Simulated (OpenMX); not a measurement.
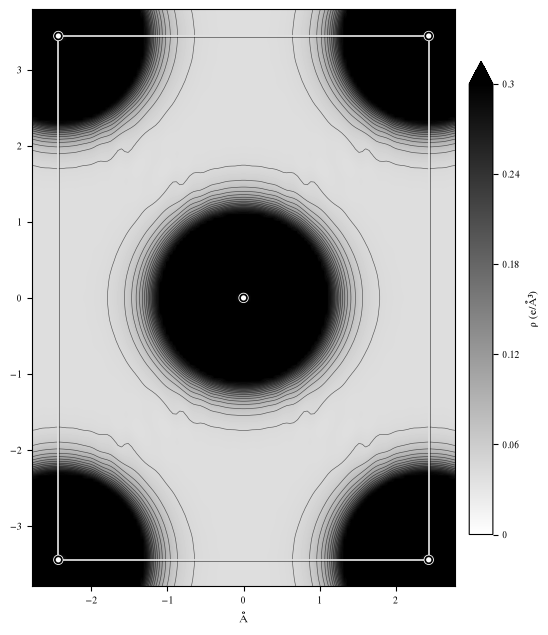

Figure. Sr. Valence charge density (pseudo) on the (101) plane of the conventional cell. Circles mark the nuclei in the plane (Sr).

Space group Im-3m.

Theory: OpenMX Kohn-Sham DFT of a periodic cell, PBE, spin-orbit coupling, OpenMX 2013 PBE set in OpenMX 3.8.5.

```xyz
2
Lattice="4.8700 0.0000 0.0000 0.0000 4.8700 0.0000 0.0000 0.0000 4.8700" Properties=species:S:1:pos:R:3 pbc="T T T"
Sr    0.0000    0.0000    0.0000
Sr    2.4350    2.4350    2.4350
```

> Read the bonding off the picture.

- The plane passes through Sr nuclei.
- Sr–Sr (4.22 Å): ρ at the midpoint is about 0.04 e/Å³.
- Between the atoms the lowest density in this plane is 0.04 e/Å³.

The OpenMX run behind this took 7.3 min on one thread of Arm Neoverse V1. Command: `openmx Sr.dat -nt 1 > Sr.std`. The host was shared with other jobs.
